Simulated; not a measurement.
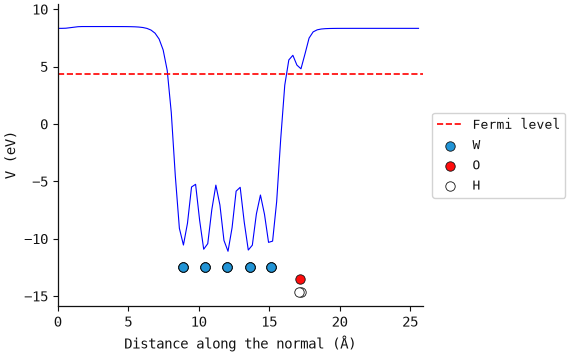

Plane-averaged electrostatic potential energy of an electron across the slab; circles at the bottom mark the heights of the atoms (positions after relaxation).

The material is a (100) slab cut from W (Im-3m), of composition H2W20O (not the bulk's), ended by W planes, 23 atoms in the cell; a = 6.32 Å, b = 6.32 Å, c = 25.88 Å, α = 90.00°, β = 90.00°, γ = 90.00°.

Level of theory: DFT PBE+D3(BJ), scalar-relativistic, plane waves, PAW, no spin polarisation, 3×3×1 k mesh, 420 eV cutoff.

Question: What is the work function?

Answer: The work function is 4.01 eV at the right face and 4.17 eV at the left.

Question: Do the two faces differ, and what does that say about the slab's dipole?

Answer: The vacuum levels differ by 0.16 eV, so the slab carries a dipole along its normal.

Question: How thick are slab and vacuum?

Answer: The outermost atoms are 8.4 Å apart, which leaves 17.5 Å of vacuum in a cell 25.9 Å high.

Spin-orbit coupling is left out, which matters for W.

The PBE+D3(BJ) relaxation behind this (23 atoms in its input) took 15 min on 4 threads of Intel Xeon Platinum 8259CL (Skylake/Cascade Lake), with a peak memory of 3.6 GiB. The host was shared, and the program was a development build.
